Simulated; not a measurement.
# Run report: ThNF, geometry relaxation (part 1 of 2)

The run: geometry relaxation of ThNF (R-3m, 6 atoms in the cell). Method and program: DFT PBE, scalar-relativistic, plane waves, PAW, no spin polarisation.

The structure derives from a Materials Project entry. It belongs to a series of runs on one base structure; here: volume 16.495 Å³/atom.

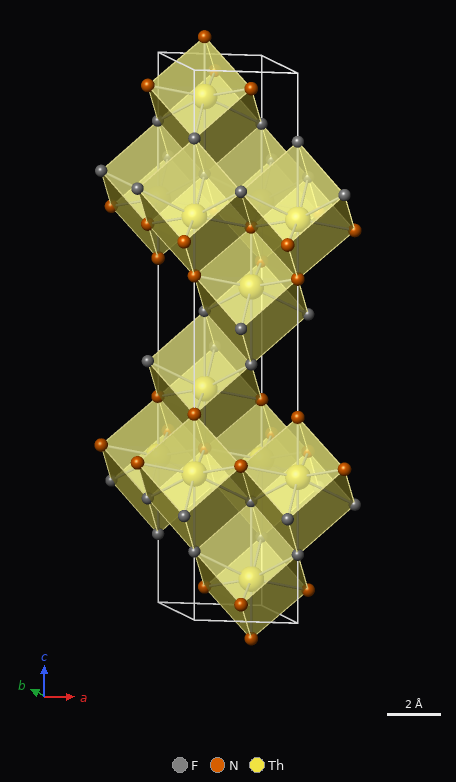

The starting structure (polyhedral view of the cell 3 times as large as that of the calculation, set on its symmetry axes, seen slightly off an axis; polyhedra are completed across the faces of the cell).

**Input file**
```yaml
crystal:
  lattice:
    - [2.0039984526, 1.157009046, 7.113957269]
    - [-2.0039984526, 1.157009046, 7.113957269]
    - [0.0, -2.3140180921, 7.113957269]
  atoms:
    - { symbol: F, position: [0.1246487003, 0.1246487003, 0.1246487003] }
    - { symbol: F, position: [0.8753512997, 0.8753512997, 0.8753512997] }
    - { symbol: "N", position: [0.6260018496, 0.6260018496, 0.6260018496] }
    - { symbol: "N", position: [0.3739981504, 0.3739981504, 0.3739981504] }
    - { symbol: Th, position: [0.7343262263, 0.7343262263, 0.7343262263] }
    - { symbol: Th, position: [0.2656737737, 0.2656737737, 0.2656737737] }
basis:
  ecutwfc: 420
  ecutrho_ratio: 4
kpoints:
  mp_grid: { grid: [6, 6, 6] }
hamiltonian:
  xc: pbe
scf:
  occupations: { method: gaussian, width: 0.05 }
output:
  forces: true
  stress: true
  eigenvalues: true
relax:
  f_tol: 0.04
  max_steps: 40
  cell: { stress_tol: 0.4, fix: [volume] }
```

Launch command:
```bash
dft run input.yaml --threads 8 --pin off --max-ram 12288MiB --backend cpu --events-out ev --progress --plain --runs-dir out
```

**The program's output**
```
basis.fft_grid_basis auto: the FFT boxes are laid along the combinations [[1, 0, -1], [0, 1, -1], [0, 0, 1]] of the cell's own vectors, 4.008, 4.008 and 7.481 Å long. The dense box has 27×27×54 points. Along the cell's own vectors, as sized, it would have 54×54×54, 4.00 times as many. Of the 12 symmetry operations that the crystal satisfies within crystal.symmetry.tolerance (time reversal apart; of a slab, those that keep its plane) the dense box along the cell's own vectors carries 12, and the one as laid loses 8 of those. basis.fft_grid_basis: typed keeps the cell's own vectors: state it where this run's energies or levels are differenced outside the engine with another run's, or held beside a run that keeps those vectors.
Engine: dft, aarch64-unknown-linux-gnu
Pseudopotentials: kind: paw
Pseudopotential: F, paw, valence charge 7, recommended cutoff 420 eV (normal), F.paw
Pseudopotential: N, paw, valence charge 5, recommended cutoff 420 eV (normal), N.paw
Pseudopotential: Th, paw, valence charge 12, recommended cutoff 420 eV (normal), Th.paw
Functional definition: PBE
  parameter kappa = 0.804
  parameter beta = 0.06672455060314922
  exchange = pbe_x(kappa = kappa, mu = beta*pi^2/3)
  correlation = pbe_c(beta = beta)
Crystal: 6 atoms, lattice volume = 98.968 Å³
Basis set: ecut = 420 eV, 1949 PW (Γ), FFT grids on a1−a3, a2−a3, a3, exchange–correlation on 54×54×108 points (8 copies of the dense FFT grid, shifted against one another)
Bands: 30, of which v1, the nominal top of the filled ones, is band 24 counted from 1 (23 counted from 0)
Symmetry: 12 space group operations
Space group: R-3m (ITA 166), of the structure as read, at distance tolerance 4.6e-5 Å
k-points: 32 of 216
Non-local potential: F, projectors of the file, l = 0: 2, l = 1: 2, l = 2: 1
Non-local potential: N, projectors of the file, l = 0: 2, l = 1: 2, l = 2: 1
Non-local potential: Th, projectors of the file, l = 0: 3, l = 1: 2, l = 2: 2, l = 3: 3
PAW form: soft (Blöchl's): semilocal exchange-correlation on the pseudo side does not see the compensation charge
PAW one-centre angular grid: F, 110 points (default); XC on 64 Gauss nodes
PAW one-centre angular grid: N, 110 points (default); XC on 64 Gauss nodes
PAW one-centre angular grid: Th, 590 points (default); XC on 64 Gauss nodes
Initial density: superposition of atomic densities (neutral atoms: chi_scale 0, normalization atom), corrected by the library's trained network
Initial wavefunctions: pseudopotential atomic-orbital guess
Functional: x = pbe(κ = 0.804, μ = 0.2195149727645171), c = pbe(β = 0.06672455060314922)
SCF iter   1: F=—  HF=-28863.373372 eV  |F-HF|=—  |Δ(HF+E_count)|=         —  Δρ=3.14e-3  dr2=6.45e-3  ethr=1.77e-3  ⟨swp⟩=5.8  Hψ=4334  notcnv=0
preconditioner: auto → Resta (q_TF=auto, 2.418 Å⁻¹)  ε∞=4.6  [insulator: Δε(μ)=2.271 eV  Ē_g=13.129 eV  σ=0.050 eV  W_gap=1.00  n_scr=28 (ndim 8)  ℏωp=24.8 eV  f_vac=0.052  D(μ)=0.00/eV (n_scr^D=0)  ε∞_Penn≈4.6]
SCF iter   2: F=—  HF=-28863.377539 eV  |F-HF|=—  |Δ(HF+E_count)|=   4.17e-3  Δρ=1.78e-3  dr2=1.84e-3  ethr=1.34e-5  ⟨swp⟩=2.2  Hψ=2060  notcnv=0  defer=9
SCF iter   3: F=—  HF=-28863.379929 eV  |F-HF|=—  |Δ(HF+E_count)|=   2.39e-3  Δρ=8.06e-4  dr2=5.63e-4  ethr=3.83e-6  ⟨swp⟩=2.0  Hψ=1627  notcnv=0  defer=9
SCF iter   4: F=—  HF=-28863.379946 eV  |F-HF|=—  |Δ(HF+E_count)|=   1.72e-5  Δρ=1.81e-4  dr2=3.95e-5  ethr=1.17e-6  ⟨swp⟩=2.0  Hψ=1349  notcnv=0  defer=9
SCF iter   5: F=—  HF=-28863.380015 eV  |F-HF|=—  |Δ(HF+E_count)|=   6.92e-5  Δρ=8.95e-5  dr2=8.09e-6  ethr=8.24e-8  ⟨swp⟩=2.0  Hψ=1367  notcnv=0  defer=12
SCF iter   6: F=—  HF=-28863.380019 eV  |F-HF|=—  |Δ(HF+E_count)|=   3.91e-6  Δρ=4.45e-5  dr2=1.87e-6  ethr=1.69e-8  ⟨swp⟩=2.0  Hψ=1357  notcnv=0  defer=14
SCF iter   7: F=—  HF=-28863.380020 eV  |F-HF|=—  |Δ(HF+E_count)|=   7.35e-7  Δρ=1.05e-5  dr2=1.72e-7  ethr=3.90e-9  ⟨swp⟩=2.0  Hψ=1298  notcnv=0  defer=16
SCF iter   8: F=-28863.380020 eV  HF=-28863.380020 eV  |F-HF|=1.39e-8  |Δ(HF+E_count)|=   3.00e-7  Δρ=2.51e-6  dr2=1.06e-8  ethr=2.08e-10  ⟨swp⟩=13.1  Hψ=4907  notcnv=0
SCF 1 converged in 8 iterations: F = -28863.380020 eV  dr2 = 1.06e-8
  greatest PAW one-centre occupation: 0.979 electrons in one spin orbital (limit 2), on the Th atom at site 5 (counted from 0), in its partial waves of l = 0
relax step   1: F+E_penalty+E_count = -28863.38002034 eV  Δ(F+E_penalty+E_count) = +0.000e0 eV  max|allowed force component| = 5.511e-1 eV/Å  Δτ_max = 0.0000 Å  P = -0.582 GPa  Ω = 98.968 Å³  fix = [volume]  reactions: volume -0.582 GPa  (8 SCF iters, dr2 threshold 1.00e-7 eV, accepted)
Basis set: ecut = 420 eV, 1955 PW (Γ), FFT grids on a1−a3, a2−a3, a3, exchange–correlation on 54×54×108 points (8 copies of the dense FFT grid, shifted against one another)
Initial density: handed on by an earlier stage of this run
Initial wavefunctions: those handed on with the density
iter 1 solved again at ethr=6.90e-4 eV; its pass at ethr=3.10e-3 eV (dr2=3.31e-1 eV) is discarded
SCF iter   1: F=—  HF=-28863.391044 eV  |F-HF|=—  |Δ(HF+E_count)|=         —  Δρ=2.25e-2  dr2=3.32e-1  ethr=6.90e-4  ⟨swp⟩=1.2  Hψ=6706  notcnv=0
preconditioner: auto → Resta (q_TF=auto, 2.418 Å⁻¹)  ε∞=4.6  [insulator: Δε(μ)=2.088 eV  Ē_g=13.019 eV  σ=0.050 eV  W_gap=1.00  n_scr=28 (ndim 8)  ℏωp=24.8 eV  f_vac=0.038  D(μ)=0.00/eV (n_scr^D=0)  ε∞_Penn≈4.6]
SCF iter   2: F=—  HF=-28863.310445 eV  |F-HF|=—  |Δ(HF+E_count)|=   8.06e-2  Δρ=9.69e-3  dr2=5.45e-2  ethr=6.90e-4  ⟨swp⟩=2.1  Hψ=1543  notcnv=0
SCF iter   3: F=—  HF=-28863.298237 eV  |F-HF|=—  |Δ(HF+E_count)|=   1.22e-2  Δρ=4.19e-3  dr2=1.20e-2  ethr=1.14e-4  ⟨swp⟩=2.9  Hψ=1585  notcnv=0
SCF iter   4: F=—  HF=-28863.296991 eV  |F-HF|=—  |Δ(HF+E_count)|=   1.25e-3  Δρ=9.94e-4  dr2=8.11e-4  ethr=2.50e-5  ⟨swp⟩=2.0  Hψ=1520  notcnv=0
SCF iter   5: F=—  HF=-28863.297316 eV  |F-HF|=—  |Δ(HF+E_count)|=   3.25e-4  Δρ=7.51e-4  dr2=4.02e-4  ethr=1.69e-6  ⟨swp⟩=2.0  Hψ=1657  notcnv=0
SCF iter   6: F=—  HF=-28863.297341 eV  |F-HF|=—  |Δ(HF+E_count)|=   2.46e-5  Δρ=1.69e-4  dr2=2.58e-5  ethr=8.38e-7  ⟨swp⟩=2.0  Hψ=1647  notcnv=0
SCF iter   7: F=—  HF=-28863.297371 eV  |F-HF|=—  |Δ(HF+E_count)|=   3.07e-5  Δρ=2.27e-5  dr2=6.67e-7  ethr=5.38e-8  ⟨swp⟩=2.0  Hψ=1546  notcnv=0
SCF iter   8: F=-28863.297373 eV  HF=-28863.297373 eV  |F-HF|=2.12e-7  |Δ(HF+E_count)|=   1.38e-6  Δρ=8.01e-6  dr2=9.63e-8  ethr=1.25e-9  ⟨swp⟩=10.6  Hψ=5008  notcnv=0
SCF 2 converged in 8 iterations: F = -28863.297373 eV  dr2 = 9.63e-8
relax step   2: F+E_penalty+E_count = -28863.29737291 eV  Δ(F+E_penalty+E_count) = +8.265e-2 eV  max|allowed force component| = 1.582e0 eV/Å  Δτ_max = 0.1342 Å  P = -5.776 GPa  Ω = 98.968 Å³  energy of the carried Pulay correction = +8.778e-17 eV  fix = [volume]  (8 SCF iters, dr2 threshold 6.00e-7 eV, rejected (line search))
iter 1 solved again at ethr=2.22e-4 eV; its pass at ethr=3.10e-3 eV (dr2=1.07e-1 eV) is discarded
SCF iter   1: F=—  HF=-28863.443714 eV  |F-HF|=—  |Δ(HF+E_count)|=         —  Δρ=1.24e-2  dr2=1.06e-1  ethr=2.22e-4  ⟨swp⟩=1.9  Hψ=6395  notcnv=0
preconditioner: auto → Resta (q_TF=auto, 2.418 Å⁻¹)  ε∞=4.6  [insulator: Δε(μ)=2.339 eV  Ē_g=13.111 eV  σ=0.050 eV  W_gap=1.00  n_scr=28 (ndim 8)  ℏωp=24.8 eV  f_vac=0.049  D(μ)=0.00/eV (n_scr^D=0)  ε∞_Penn≈4.6]
SCF iter   2: F=—  HF=-28863.420141 eV  |F-HF|=—  |Δ(HF+E_count)|=   2.36e-2  Δρ=5.42e-3  dr2=1.64e-2  ethr=2.21e-4  ⟨swp⟩=2.6  Hψ=1619  notcnv=0  defer=1
SCF iter   3: F=—  HF=-28863.416853 eV  |F-HF|=—  |Δ(HF+E_count)|=   3.29e-3  Δρ=2.41e-3  dr2=3.76e-3  ethr=3.42e-5  ⟨swp⟩=2.2  Hψ=1508  notcnv=0
SCF iter   4: F=—  HF=-28863.416613 eV  |F-HF|=—  |Δ(HF+E_count)|=   2.40e-4  Δρ=4.98e-4  dr2=2.31e-4  ethr=7.84e-6  ⟨swp⟩=2.0  Hψ=1444  notcnv=0
SCF iter   5: F=—  HF=-28863.416734 eV  |F-HF|=—  |Δ(HF+E_count)|=   1.20e-4  Δρ=1.05e-4  dr2=1.43e-5  ethr=4.82e-7  ⟨swp⟩=2.0  Hψ=1360  notcnv=0
SCF iter   6: F=—  HF=-28863.416808 eV  |F-HF|=—  |Δ(HF+E_count)|=   7.40e-5  Δρ=6.86e-5  dr2=3.27e-6  ethr=2.97e-8  ⟨swp⟩=2.0  Hψ=1594  notcnv=0
SCF iter   7: F=—  HF=-28863.416808 eV  |F-HF|=—  |Δ(HF+E_count)|=   8.28e-7  Δρ=2.86e-5  dr2=5.14e-7  ethr=6.81e-9  ⟨swp⟩=2.0  Hψ=1628  notcnv=0
SCF iter   8: F=—  HF=-28863.416809 eV  |F-HF|=—  |Δ(HF+E_count)|=   2.75e-7  Δρ=6.56e-6  dr2=4.88e-8  ethr=1.07e-9  ⟨swp⟩=2.0  Hψ=1570  notcnv=0
SCF iter   9: F=-28863.416809 eV  HF=-28863.416809 eV  |F-HF|=4.24e-9  |Δ(HF+E_count)|=   1.25e-7  Δρ=1.35e-6  dr2=2.19e-9  ethr=8.00e-12  ⟨swp⟩=7.8  Hψ=5571  notcnv=0
SCF 3 converged in 9 iterations: F = -28863.416809 eV  dr2 = 2.19e-9
relax step   3: F+E_penalty+E_count = -28863.41680888 eV  Δ(F+E_penalty+E_count) = -3.679e-2 eV  max|allowed force component| = 1.533e-1 eV/Å  Δτ_max = 0.0653 Å  P = -2.910 GPa  Ω = 98.968 Å³  energy of the carried Pulay correction = -4.389e-17 eV  fix = [volume]  reactions: volume -2.910 GPa  (9 SCF iters, accepted)
iter 1 solved again at ethr=2.98e-5 eV; its pass at ethr=3.10e-3 eV (dr2=1.43e-2 eV) is discarded
SCF iter   1: F=—  HF=-28863.427583 eV  |F-HF|=—  |Δ(HF+E_count)|=         —  Δρ=4.43e-3  dr2=1.41e-2  ethr=2.98e-5  ⟨swp⟩=1.3  Hψ=6263  notcnv=0
preconditioner: auto → Resta (q_TF=auto, 2.418 Å⁻¹)  ε∞=4.6  [insulator: Δε(μ)=2.247 eV  Ē_g=13.062 eV  σ=0.050 eV  W_gap=1.00  n_scr=28 (ndim 8)  ℏωp=24.8 eV  f_vac=0.041  D(μ)=0.00/eV (n_scr^D=0)  ε∞_Penn≈4.6]
SCF iter   2: F=—  HF=-28863.424111 eV  |F-HF|=—  |Δ(HF+E_count)|=   3.47e-3  Δρ=2.02e-3  dr2=2.90e-3  ethr=2.93e-5  ⟨swp⟩=3.0  Hψ=1664  notcnv=0
SCF iter   3: F=—  HF=-28863.423521 eV  |F-HF|=—  |Δ(HF+E_count)|=   5.91e-4  Δρ=8.79e-4  dr2=7.73e-4  ethr=6.04e-6  ⟨swp⟩=2.0  Hψ=1488  notcnv=0
SCF iter   4: F=—  HF=-28863.423412 eV  |F-HF|=—  |Δ(HF+E_count)|=   1.08e-4  Δρ=2.40e-4  dr2=3.92e-5  ethr=1.61e-6  ⟨swp⟩=2.0  Hψ=1408  notcnv=0
SCF iter   5: F=—  HF=-28863.423484 eV  |F-HF|=—  |Δ(HF+E_count)|=   7.13e-5  Δρ=8.11e-5  dr2=4.03e-6  ethr=8.16e-8  ⟨swp⟩=2.0  Hψ=1338  notcnv=0
SCF iter   6: F=—  HF=-28863.423485 eV  |F-HF|=—  |Δ(HF+E_count)|=   7.91e-7  Δρ=3.47e-5  dr2=7.84e-7  ethr=1.25e-9  ⟨swp⟩=10.9  Hψ=5441  notcnv=0
SCF iter   7: F=-28863.423485 eV  HF=-28863.423485 eV  |F-HF|=5.23e-8  |Δ(HF+E_count)|=   3.75e-7  Δρ=8.64e-6  dr2=6.12e-8  ethr=1.25e-9  ⟨swp⟩=5.8  Hψ=3733  notcnv=0
SCF 4 converged in 7 iterations: F = -28863.423485 eV  dr2 = 6.12e-8
relax step   4: F+E_penalty+E_count = -28863.42348498 eV  Δ(F+E_penalty+E_count) = -6.676e-3 eV  max|allowed force component| = 7.419e-2 eV/Å  Δτ_max = 0.0274 Å  P = -3.950 GPa  Ω = 98.968 Å³  energy of the carried Pulay correction = +1.756e-16 eV  fix = [volume]  reactions: volume -3.950 GPa  (7 SCF iters, dr2 threshold 6.00e-7 eV, accepted)
iter 1 solved again at ethr=4.84e-6 eV; its pass at ethr=3.10e-3 eV (dr2=2.32e-3 eV) is discarded
SCF iter   1: F=—  HF=-28863.424268 eV  |F-HF|=—  |Δ(HF+E_count)|=         —  Δρ=1.99e-3  dr2=2.35e-3  ethr=4.84e-6  ⟨swp⟩=2.2  Hψ=5193  notcnv=0
preconditioner: auto → Resta (q_TF=auto, 2.418 Å⁻¹)  ε∞=4.6  [insulator: Δε(μ)=2.248 eV  Ē_g=13.047 eV  σ=0.050 eV  W_gap=1.00  n_scr=28 (ndim 8)  ℏωp=24.8 eV  f_vac=0.042  D(μ)=0.00/eV (n_scr^D=0)  ε∞_Penn≈4.6]
SCF iter   2: F=—  HF=-28863.423543 eV  |F-HF|=—  |Δ(HF+E_count)|=   7.25e-4  Δρ=9.23e-4  dr2=4.82e-4  ethr=4.84e-6  ⟨swp⟩=2.0  Hψ=1164  notcnv=0
SCF iter   3: F=—  HF=-28863.423383 eV  |F-HF|=—  |Δ(HF+E_count)|=   1.59e-4  Δρ=3.26e-4  dr2=1.03e-4  ethr=1.00e-6  ⟨swp⟩=2.0  Hψ=1664  notcnv=0
SCF iter   4: F=—  HF=-28863.423402 eV  |F-HF|=—  |Δ(HF+E_count)|=   1.84e-5  Δρ=9.37e-5  dr2=2.59e-6  ethr=2.14e-7  ⟨swp⟩=2.0  Hψ=1408  notcnv=0
SCF iter   5: F=-28863.423402 eV  HF=-28863.423402 eV  |F-HF|=9.82e-8  |Δ(HF+E_count)|=   7.67e-8  Δρ=1.60e-5  dr2=1.86e-7  ethr=7.17e-10  ⟨swp⟩=10.4  Hψ=5351  notcnv=0
SCF 5 converged in 5 iterations: F = -28863.423402 eV  dr2 = 1.86e-7
relax step   5: F+E_penalty+E_count = -28863.42340183 eV  Δ(F+E_penalty+E_count) = +8.315e-5 eV  max|allowed force component| = 7.287e-2 eV/Å  Δτ_max = 0.0145 Å  P = -3.966 GPa  Ω = 98.968 Å³  fix = [volume]  (5 SCF iters, dr2 threshold 3.44e-7 eV, rejected (line search))
iter 1 solved again at ethr=2.54e-6 eV; its pass at ethr=3.10e-3 eV (dr2=1.22e-3 eV) is discarded
SCF iter   1: F=—  HF=-28863.424470 eV  |F-HF|=—  |Δ(HF+E_count)|=         —  Δρ=1.41e-3  dr2=1.24e-3  ethr=2.54e-6  ⟨swp⟩=1.6  Hψ=5167  notcnv=0
preconditioner: auto → Resta (q_TF=auto, 2.418 Å⁻¹)  ε∞=4.6  [insulator: Δε(μ)=2.260 eV  Ē_g=13.056 eV  σ=0.050 eV  W_gap=1.00  n_scr=28 (ndim 8)  ℏωp=24.8 eV  f_vac=0.042  D(μ)=0.00/eV (n_scr^D=0)  ε∞_Penn≈4.6]
SCF iter   2: F=—  HF=-28863.424095 eV  |F-HF|=—  |Δ(HF+E_count)|=   3.75e-4  Δρ=6.51e-4  dr2=2.44e-4  ethr=2.54e-6  ⟨swp⟩=2.0  Hψ=1164  notcnv=0
SCF iter   3: F=—  HF=-28863.424015 eV  |F-HF|=—  |Δ(HF+E_count)|=   8.06e-5  Δρ=1.85e-4  dr2=3.11e-5  ethr=5.09e-7  ⟨swp⟩=2.0  Hψ=1664  notcnv=0
SCF iter   4: F=—  HF=-28863.424057 eV  |F-HF|=—  |Δ(HF+E_count)|=   4.18e-5  Δρ=6.28e-5  dr2=9.80e-7  ethr=6.47e-8  ⟨swp⟩=2.0  Hψ=1408  notcnv=0
SCF iter   5: F=—  HF=-28863.424055 eV  |F-HF|=—  |Δ(HF+E_count)|=   1.73e-6  Δρ=9.74e-6  dr2=8.18e-8  ethr=2.04e-9  ⟨swp⟩=2.9  Hψ=1801  notcnv=0
SCF iter   6: F=—  HF=-28863.424055 eV  |F-HF|=—  |Δ(HF+E_count)|=   7.73e-9  Δρ=4.68e-6  dr2=2.43e-8  ethr=1.70e-10  ⟨swp⟩=2.0  Hψ=1491  notcnv=0
SCF iter   7: F=-28863.424055 eV  HF=-28863.424055 eV  |F-HF|=1.45e-9  |Δ(HF+E_count)|=   1.74e-9  Δρ=1.34e-6  dr2=3.09e-9  ethr=8.00e-12  ⟨swp⟩=6.2  Hψ=4710  notcnv=0
the search or the solves at the SCF's close seem to have found levels that the self-consistency loop had missed (the run counts 1). By its estimate they hold under 1e-12 electrons; where the run keeps them, the occupations were computed again with them
SCF 6 converged in 7 iterations: F = -28863.424055 eV  dr2 = 3.09e-9
```

The PBE fixed-volume relaxation behind this (6 atoms in its input) needed 7.8 s (wall time) on 8 threads of Arm Neoverse V1, with a peak memory of 0.57 GiB. The host was shared, so the time is rough. The program was a development build.
